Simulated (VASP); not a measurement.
# Cu on the Al site in ScAl3, part 5 of 6

Wanted: what Cu on the Al site costs in ScAl3 and how the lattice relaxes round it. The start is a computed cell from the Materials Project.

VASP 6.6.1, plane waves and PAW; the level of theory is named at each step.

So far. Step 6 (Reference Sc): The run ended after 7 ionic steps, 0.109 eV below its first step, once forces and stress met EDIFFG = -0.02. Step 6 (Reference Sc): Energy at zero smearing: -13.46187 eV.

**7. The defect cell**

This step: LDA, spin-polarised, with small moments to start from; plane waves and PAW (Sc_sv, Cu, Al) (VASP 6.6.1).

System of this step: Sc8Al23Cu. The cell holds 32 atoms: 8 Sc, 1 Cu and 23 Al. Cell: a = 8.060 Å, b = 8.060 Å, c = 8.060 Å, α = 90.0°, β = 90.0°, γ = 90.0°. It derives from ScAl3. Nearest the centre at fractional (0.250, 0.250, 0.000): Cu9 at 0.00 Å, Sc1 at 2.85 Å, Sc7 at 2.85 Å, Sc3 at 2.85 Å, Sc5 at 2.85 Å, Al22 at 2.85 Å, Al18 at 2.85 Å, Al17 at 2.85 Å.

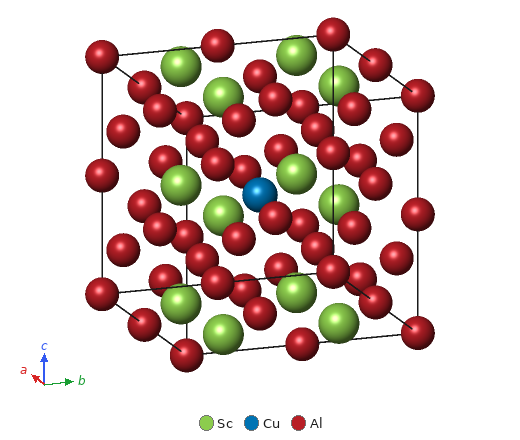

The cell of this step (scandium green, copper blue, aluminium red). Some periodic images of atoms are drawn too.

The host is treated as a metal, since its gap is under 0.3 eV or closed. The run keeps 4 symmetry operations, which cuts the number of k-points but bars distortions that break them. The atoms relax at the host's fixed cell.

Contents of INCAR:

```
SYSTEM = Sc8Al23Cu
PREC = Normal
ENCUT = 300
EDIFF = 1E-05
NELM = 120
ISMEAR = 1
SIGMA = 0.2
LREAL = Auto
ALGO = Fast
GGA = CA
NBANDS = 108
ISPIN = 2
MAGMOM = 0.6 0 0.6 0 0 0 0.6 0 0.6 0 0 0 0 0 0 0 0 0 0 0 0 0 0 0 0 0 0 0 0 0 0 0
LASPH = .TRUE.
LMAXMIX = 4
LORBIT = 11
LWAVE = .FALSE.
LCHARG = .TRUE.
KPAR = 4
IBRION = 2
NSW = 50
ISIF = 2
EDIFFG = -0.03
POTIM = 0.4
MAXMIX = 40
ISYM = 2
```

Contents of POSCAR:

```
Sc8Al23Cu
1.0
    8.0601473408      0.0000000000      0.0000000000
    0.0000000000      8.0601473408      0.0000000000
    0.0000000000      0.0000000000      8.0601473408
Sc Cu Al
8 1 23
Direct
    0.0000000000      0.0000000000      0.0000000000
    0.0000000000      0.0000000000      0.5000000000
    0.0000000000      0.5000000000      0.0000000000
    0.0000000000      0.5000000000      0.5000000000
    0.5000000000      0.0000000000      0.0000000000
    0.5000000000      0.0000000000      0.5000000000
    0.5000000000      0.5000000000      0.0000000000
    0.5000000000      0.5000000000      0.5000000000
    0.2500000000      0.2500000000      0.0000000000
    0.2500000000      0.2500000000      0.5000000000
    0.2500000000      0.7500000000      0.0000000000
    0.2500000000      0.7500000000      0.5000000000
    0.7500000000      0.2500000000      0.0000000000
    0.7500000000      0.2500000000      0.5000000000
    0.7500000000      0.7500000000      0.0000000000
    0.7500000000      0.7500000000      0.5000000000
    0.0000000000      0.2500000000      0.2500000000
    0.0000000000      0.2500000000      0.7500000000
    0.0000000000      0.7500000000      0.2500000000
    0.0000000000      0.7500000000      0.7500000000
    0.5000000000      0.2500000000      0.2500000000
    0.5000000000      0.2500000000      0.7500000000
    0.5000000000      0.7500000000      0.2500000000
    0.5000000000      0.7500000000      0.7500000000
    0.2500000000      0.0000000000      0.2500000000
    0.2500000000      0.0000000000      0.7500000000
    0.2500000000      0.5000000000      0.2500000000
    0.2500000000      0.5000000000      0.7500000000
    0.7500000000      0.0000000000      0.2500000000
    0.7500000000      0.0000000000      0.7500000000
    0.7500000000      0.5000000000      0.2500000000
    0.7500000000      0.5000000000      0.7500000000
```

Contents of KPOINTS:

```
Automatic mesh
0
Monkhorst-Pack
3 3 3
0 0 0
```

PAW data sets: Sc_sv, Cu and Al (LDA family, release 64).

Launch:

```console
$ mpirun -np 4 vasp_std
```

Output:

```text
[banner, memory and clock lines left out]
running    4 mpi-ranks, on    1 nodes
 distrk:  each k-point on    1 cores,    4 groups
 distr:  one band on    1 cores,    1 groups

 POSCAR found type information on POSCAR ScCuAl
 POSCAR found :  3 types and      32 ions
 LDA part: xc-table for (Slater(with rela. corr.)+CA(PZ))
 , standard interpolation
 POSCAR, INCAR and KPOINTS ok, starting setup
 FFT: planning ... GRIDC
 FFT: planning ... GRID_SOFT
 FFT: planning ... GRID
 WAVECAR not read
 entering main loop
       N       E                     dE             d eps       ncg     rms          rms(c)
DAV:   1     0.161850157353E+04    0.16185E+04   -0.49496E+04  4040   0.960E+02
DAV:   2    -0.631615205780E+01   -0.16248E+04   -0.15892E+04  4728   0.534E+02
DAV:   3    -0.167718992886E+03   -0.16140E+03   -0.15166E+03  5720   0.182E+02
DAV:   4    -0.180425373318E+03   -0.12706E+02   -0.12185E+02  5696   0.482E+01
DAV:   5    -0.181018424345E+03   -0.59305E+00   -0.58123E+00  5664   0.116E+01    0.356E+01
RMM:   6    -0.186876098491E+03   -0.58577E+01   -0.22720E+02  4928   0.532E+01    0.243E+01
RMM:   7    -0.170198211644E+03    0.16678E+02   -0.77332E+01  3942   0.378E+01    0.971E+00
RMM:   8    -0.173203460308E+03   -0.30052E+01   -0.39895E+01  4303   0.196E+01    0.353E+01
RMM:   9    -0.171086265441E+03    0.21172E+01   -0.11533E+01  4325   0.115E+01    0.400E+00
RMM:  10    -0.171020547427E+03    0.65718E-01   -0.16215E+00  4232   0.415E+00    0.406E+00
RMM:  11    -0.170773330199E+03    0.24722E+00   -0.55150E-01  4276   0.275E+00    0.222E+00
RMM:  12    -0.170732025966E+03    0.41304E-01   -0.24605E-01  4606   0.116E+00    0.992E-01
RMM:  13    -0.170735316266E+03   -0.32903E-02   -0.44761E-02  4565   0.727E-01    0.110E+00
RMM:  14    -0.170720918368E+03    0.14398E-01   -0.32759E-02  4542   0.515E-01    0.633E-01
RMM:  15    -0.170714801130E+03    0.61172E-02   -0.41166E-02  4587   0.456E-01    0.860E-02
RMM:  16    -0.170715123022E+03   -0.32189E-03   -0.54765E-03  4442   0.184E-01    0.628E-02
RMM:  17    -0.170715196320E+03   -0.73298E-04   -0.12313E-03  4004   0.108E-01    0.255E-02
RMM:  18    -0.170715243372E+03   -0.47052E-04   -0.53315E-04  3546   0.535E-02    0.298E-02
RMM:  19    -0.170715262485E+03   -0.19113E-04   -0.94403E-05  2984   0.450E-02    0.409E-02
RMM:  20    -0.170715255346E+03    0.71393E-05   -0.33765E-05  2666   0.237E-02
   1 F= -.17071526E+03 E0= -.17073224E+03  d E =-.170715E+03  mag=    -0.0006
 curvature:   0.00 expect dE= 0.000E+00 dE for cont linesearch  0.000E+00
 trial: gam= 0.00000 g(F)=  0.630E-01 g(S)=  0.000E+00 ort = 0.000E+00 (trialstep = 0.100E+01)
 search vector abs. value=  0.630E-01
 bond charge predicted
       N       E                     dE             d eps       ncg     rms          rms(c)
DAV:   1    -0.170768732837E+03   -0.53470E-01   -0.38309E-01  4576   0.329E+00    0.241E-01
RMM:   2    -0.170771577127E+03   -0.28443E-02   -0.40768E-02  4404   0.105E+00    0.372E-01
RMM:   3    -0.170771917139E+03   -0.34001E-03   -0.13259E-02  4380   0.409E-01    0.269E-01
RMM:   4    -0.170771209289E+03    0.70785E-03   -0.29627E-03  4259   0.251E-01    0.233E-01
RMM:   5    -0.170771108861E+03    0.10043E-03   -0.12951E-03  4179   0.109E-01    0.217E-01
RMM:   6    -0.170770645701E+03    0.46316E-03   -0.39746E-04  3389   0.838E-02    0.165E-01
RMM:   7    -0.170770308365E+03    0.33734E-03   -0.76876E-04  3567   0.809E-02    0.914E-02
RMM:   8    -0.170770279940E+03    0.28425E-04   -0.17095E-04  3241   0.388E-02    0.802E-02
RMM:   9    -0.170770218586E+03    0.61353E-04   -0.10147E-04  2912   0.408E-02    0.539E-02
RMM:  10    -0.170770180798E+03    0.37789E-04   -0.14727E-04  3245   0.332E-02    0.241E-02
RMM:  11    -0.170770175311E+03    0.54863E-05   -0.27216E-05  2453   0.196E-02
   2 F= -.17077018E+03 E0= -.17078667E+03  d E =-.549200E-01  mag=     0.0002
[...]
3 F= -.17083741E+03 E0= -.17085170E+03  d E =-.122151E+00  mag=    -0.0004
[...]
4 F= -.17083755E+03 E0= -.17085195E+03  d E =-.122295E+00  mag=    -0.0002
[...]
5 F= -.17084471E+03 E0= -.17085931E+03  d E =-.715781E-02  mag=     0.0002
[...]
6 F= -.17084715E+03 E0= -.17086189E+03  d E =-.959750E-02  mag=     0.0001
[...]
7 F= -.17084740E+03 E0= -.17086220E+03  d E =-.985436E-02  mag=    -0.0001
 curvature:  -1.83 expect dE=-0.184E-02 dE for cont linesearch -0.325E-05
 trial: gam= 0.18487 g(F)=  0.101E-02 g(S)=  0.000E+00 ort =-0.108E-03 (trialstep = 0.191E+01)
 search vector abs. value=  0.119E-02
 bond charge predicted
       N       E                     dE             d eps       ncg     rms          rms(c)
DAV:   1    -0.170848452267E+03   -0.10563E-02   -0.26951E-02  4272   0.958E-01    0.489E-02
RMM:   2    -0.170848603452E+03   -0.15119E-03   -0.19203E-03  4453   0.217E-01    0.761E-02
RMM:   3    -0.170848618579E+03   -0.15127E-04   -0.42327E-04  4044   0.822E-02    0.736E-02
RMM:   4    -0.170848592039E+03    0.26539E-04   -0.14220E-04  3406   0.745E-02    0.437E-02
RMM:   5    -0.170848607053E+03   -0.15013E-04   -0.20215E-04  3573   0.509E-02    0.317E-02
RMM:   6    -0.170848596175E+03    0.10878E-04   -0.19891E-05  2290   0.327E-02    0.200E-02
RMM:   7    -0.170848595599E+03    0.57552E-06   -0.35917E-05  2548   0.211E-02
   8 F= -.17084860E+03 E0= -.17086353E+03  d E =-.119129E-02  mag=    -0.0001
 trial-energy change:   -0.001191  1 .order   -0.001201   -0.001878   -0.000525
 step:   2.6446(harm=  2.6446)  dis= 0.00479  next Energy=  -170.848708 (dE=-0.130E-02)
 reached required accuracy - stopping structural energy minimisation
```

The job ended after 11 min (4 MPI ranks of AMD EPYC 7R43, shared host; peak memory 1.5 GiB).

OUTCAR, selected parts (step 7):

```text
   k-points           NKPTS =      8   k-points in BZ     NKDIM =      8   number of bands    NBANDS=    108

   NELECT =     168.0000    total number of electrons

 E-fermi :   7.2714

 spin component 1
 k-point     1 :       0.0000    0.0000    0.0000
  band No.  band energies     occupation
    ...
     79       6.8196      1.00317
     80       6.9053      1.01329
     81       6.9053      1.01329
     82       6.9278      1.01777
     83       6.9278      1.01777
     84       8.4049     -0.00000
     85       8.4358     -0.00000
     86       8.4814     -0.00000
     87       8.4984     -0.00000
     88       8.5072     -0.00000
    ...

 k-point     2 :       0.3333    0.0000    0.0000
  band No.  band energies     occupation
    ...
     80       6.3764      1.00000
     81       6.6300      1.00003
     82       6.6497      1.00005
     83       7.1205      0.97756
     84       7.1300      0.96233
     85       7.8058     -0.00052
     86       7.8254     -0.00032
     87       7.8301     -0.00028
     88       8.3389     -0.00000
     89       8.4442     -0.00000
    ...

  Total       -2.4966092     -2.4966092     -4.2484860     -0.0001309      0.0000000      0.0000000
  in kB       -7.6389243     -7.6389243    -12.9991761     -0.0004007      0.0000000      0.0000000
  external PRESSURE =      -9.4256749 kB  Pullay stress =       0.0000000 kB

 POSITION                                       TOTAL-FORCE (eV/Angst)
 -----------------------------------------------------------------------------------
      8.04379      8.04379      0.00000        -0.002381     -0.002523      0.000000
      0.00903      0.00903      4.03007         0.002137      0.002658      0.000000
      8.04380      4.04643      0.00000        -0.002542      0.002542      0.000000
      0.00903      4.02104      4.03007         0.001070     -0.001070      0.000000
      4.04642      8.04380      0.00000         0.002777     -0.002777      0.000000
      4.02105      0.00903      4.03007        -0.001739      0.001739      0.000000
      4.04643      4.04643      0.00000         0.002523      0.002381      0.000000
      4.02104      4.02104      4.03007        -0.002658     -0.002137      0.000000
      2.01504      2.01504      0.00000         0.000037     -0.000037      0.000000
      2.01504      2.01504      4.03007         0.000039     -0.000039      0.000000
      2.01504      6.04511      0.00000         0.000037     -0.000046      0.000000
      2.01504      6.04511      4.03007         0.000045     -0.000027      0.000000
      6.04511      2.01504      0.00000         0.000046     -0.000037      0.000000
      6.04511      2.01504      4.03007         0.000027     -0.000045      0.000000
      6.04511      6.04511      0.00000         0.000039     -0.000039      0.000000
      6.04511      6.04511      4.03007         0.000025     -0.000025      0.000000
      0.04941      2.01504      1.96111        -0.002224     -0.000025     -0.002892
      0.04941      2.01504      6.09904        -0.002224     -0.000025      0.002892
      0.00719      6.04511      2.01272        -0.002736     -0.000050      0.018030
      0.00719      6.04511      6.04742        -0.002736     -0.000050     -0.018030
      3.98066      2.01504      1.96111         0.002284     -0.000048     -0.002884
      3.98066      2.01504      6.09904         0.002284     -0.000048      0.002884
      4.02288      6.04511      2.01272         0.002795     -0.000017      0.018037
      4.02288      6.04511      6.04742         0.002795     -0.000017     -0.018037
[...]
-----------------------------------------------------------------------------------
    total drift:                               -0.001023      0.001023      0.000000

  FREE ENERGIE OF THE ION-ELECTRON SYSTEM (eV)
  ---------------------------------------------------
  free  energy   TOTEN  =      -170.8485955990 eV

  energy  without entropy=     -170.8933840141  energy(sigma->0) =     -170.86352507

 magnetization (x)
# of ion       s       p       d       tot
------------------------------------------
    1       -0.000  -0.000  -0.000  -0.000
    2       -0.000  -0.000  -0.000  -0.000
    3       -0.000  -0.000  -0.000  -0.000
    4       -0.000  -0.000  -0.000  -0.000
    5       -0.000  -0.000  -0.000  -0.000
    6       -0.000  -0.000  -0.000  -0.000
    7       -0.000  -0.000  -0.000  -0.000
    8       -0.000  -0.000  -0.000  -0.000
    9       -0.000  -0.000   0.000   0.000
   10       -0.000  -0.000   0.000  -0.000
   11        0.000   0.000   0.000   0.000
   12       -0.000   0.000   0.000   0.000
   13        0.000   0.000   0.000   0.000
   14       -0.000   0.000   0.000   0.000
   15        0.000   0.000   0.000   0.000
   16       -0.000   0.000   0.000   0.000
   17        0.000   0.000   0.000   0.000
   18        0.000   0.000   0.000   0.000
   19        0.000   0.000   0.000   0.000
   20        0.000   0.000   0.000   0.000
   21        0.000   0.000   0.000   0.000
   22        0.000   0.000   0.000   0.000
   23        0.000   0.000   0.000   0.000
[...]
--------------------------------------------------
tot         -0.000   0.000  -0.000  -0.000

[... 6 parts as in an earlier step ...]

[... 14 further parts left out ...]
```

The run keeps the 4 symmetry operations of its start, so it cannot find a distortion of lower symmetry.

Step by step:

```csv
step,energy less that of the first step (eV),largest force (eV/Å)
1,0.0000,0.4466
2,-0.0549,0.3372
3,-0.1222,0.1167
4,-0.1223,0.1154
5,-0.1295,0.0513
6,-0.1319,0.0447
7,-0.1321,0.0460
8,-0.1333,0.0183
```

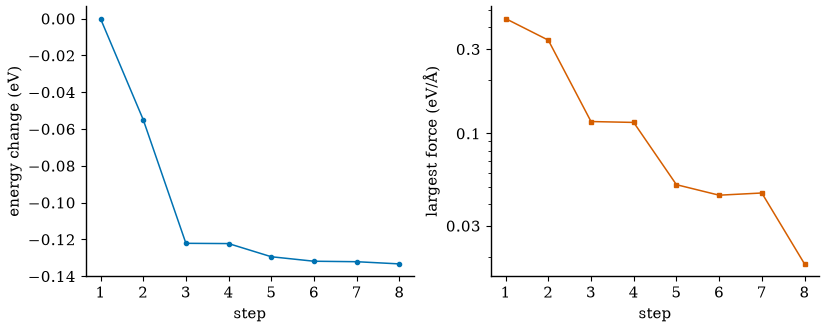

Energy and largest force along the relaxation.

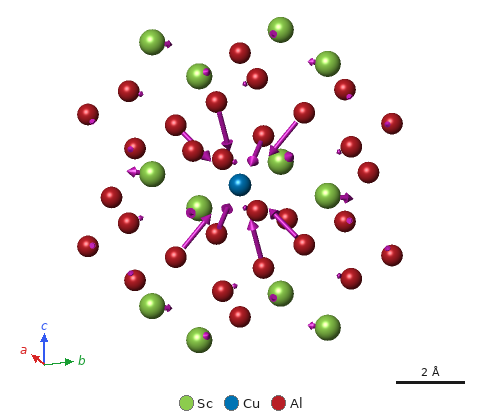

Displacements in the relaxation near the centre, exaggerated; the longest in the cell stands for 0.07 Å.

The atoms that moved most (Å):

| atom | dx | dy | dz | length |
| --- | --- | --- | --- | --- |
| Al27 | 0.000 | -0.049 | -0.054 | 0.073 |
| Al17 | 0.049 | 0.000 | -0.054 | 0.073 |
| Al28 | 0.000 | -0.049 | 0.054 | 0.073 |
| Al18 | 0.049 | 0.000 | 0.054 | 0.073 |
| Al21 | -0.049 | 0.000 | -0.054 | 0.073 |
| Al25 | 0.000 | 0.049 | -0.054 | 0.073 |
| Al22 | -0.049 | 0.000 | 0.054 | 0.073 |
| Al26 | 0.000 | 0.049 | 0.054 | 0.073 |

The relaxed structure:

```cif
data_structure
_symmetry_space_group_name_H-M 'P 1'
_symmetry_Int_Tables_number 1
_cell_length_a 8.0601
_cell_length_b 8.0601
_cell_length_c 8.0601
_cell_angle_alpha 90.000
_cell_angle_beta 90.000
_cell_angle_gamma 90.000
_cell_volume 523.64
loop_
_atom_site_label
_atom_site_type_symbol
_atom_site_fract_x
_atom_site_fract_y
_atom_site_fract_z
_atom_site_occupancy
Sc1 Sc 0.99797 0.99797 0.00000 1
Sc2 Sc 0.00112 0.00112 0.50000 1
Sc3 Sc 0.99797 0.50203 0.00000 1
Sc4 Sc 0.00112 0.49888 0.50000 1
Sc5 Sc 0.50203 0.99797 0.00000 1
Sc6 Sc 0.49888 0.00112 0.50000 1
Sc7 Sc 0.50203 0.50203 0.00000 1
Sc8 Sc 0.49888 0.49888 0.50000 1
Cu9 Cu 0.25000 0.25000 0.00000 1
Al10 Al 0.25000 0.25000 0.50000 1
Al11 Al 0.25000 0.75000 0.00000 1
Al12 Al 0.25000 0.75000 0.50000 1
Al13 Al 0.75000 0.25000 0.00000 1
Al14 Al 0.75000 0.25000 0.50000 1
Al15 Al 0.75000 0.75000 0.00000 1
Al16 Al 0.75000 0.75000 0.50000 1
Al17 Al 0.00613 0.25000 0.24331 1
Al18 Al 0.00613 0.25000 0.75669 1
Al19 Al 0.00089 0.75000 0.24971 1
Al20 Al 0.00089 0.75000 0.75029 1
Al21 Al 0.49387 0.25000 0.24331 1
Al22 Al 0.49387 0.25000 0.75669 1
Al23 Al 0.49911 0.75000 0.24971 1
Al24 Al 0.49911 0.75000 0.75029 1
Al25 Al 0.25000 0.00613 0.24331 1
Al26 Al 0.25000 0.00613 0.75669 1
Al27 Al 0.25000 0.49387 0.24331 1
Al28 Al 0.25000 0.49387 0.75669 1
Al29 Al 0.75000 0.00089 0.24971 1
Al30 Al 0.75000 0.00089 0.75029 1
Al31 Al 0.75000 0.49911 0.24971 1
Al32 Al 0.75000 0.49911 0.75029 1
```

Numbers from this step:

```yaml
electronic_steps: 68
electrons: 168
free_energy_toten: -170.8486 eV
energy_at_zero_smearing: -170.8635 eV
fermi_energy: 7.271 eV
```

The spin moment in the PAW sphere vanishes on all atoms.

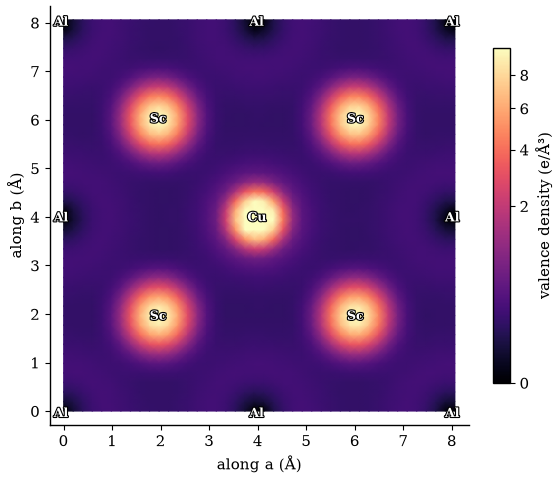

Valence density in the ab plane at fractional z = 0.000, through the centre, with atoms of Sc and Cu and Al within 0.45 Å of it. It is the smooth field of the valence electrons, not physical close to the nuclei. The colour scale is stretched toward low values.

The run ended after 8 ionic steps, 0.133 eV below its first step, once the forces on the free atoms met EDIFFG = -0.03.

The 12 first neighbours (Al and Sc) lie 2.85 Å from the site in the perfect crystal and 2.81 Å on average after the relaxation (-1.4 %).

**8. Putting the energies together**

This step: point defect, LDA; plane waves and PAW (VASP 6.6.1).

No new run; the numbers come from the runs before.

This step gave:

```yaml
formation_energy_of_the_neutral_defect: -0.1652 eV
host_formation_enthalpy: -0.4871 eV/atom
```

Formation energy:

| formation energy (eV) | largest move (Å) |
| --- | --- |
| -0.1652 | 0.07314 |

E_f is E(defect cell) less E(perfect cell), corrected for the atoms exchanged with their references.

References, in eV an atom: Cu -4.722 (crystal Fm-3m), Al -4.197 (crystal Fm-3m) and Sc -6.731 (crystal P6_3/mmc). They were run at the supercell's cutoff and functional, without U, and count both elements from their own phases.

[end of part 5 of 6]

[Lines on the potential files, build, host, timing and source positions are cut from VASP's logs without a mark.]

[Logs are printed without paths, hosts, clocks, repeated set-up lines and the standing remarks that a program may print on its own settings, such as how far it seeks lower states.]

[Hosts, paths, dates, database ids (printed as entryN), source tags and the programs' standing remarks are cut or masked in the printed files.]

[Runs that stopped without an error message from VASP are left out.]

[In band tables of VASP the shares of atoms and orbitals are scaled to a sum of 1 inside the atoms' spheres.]
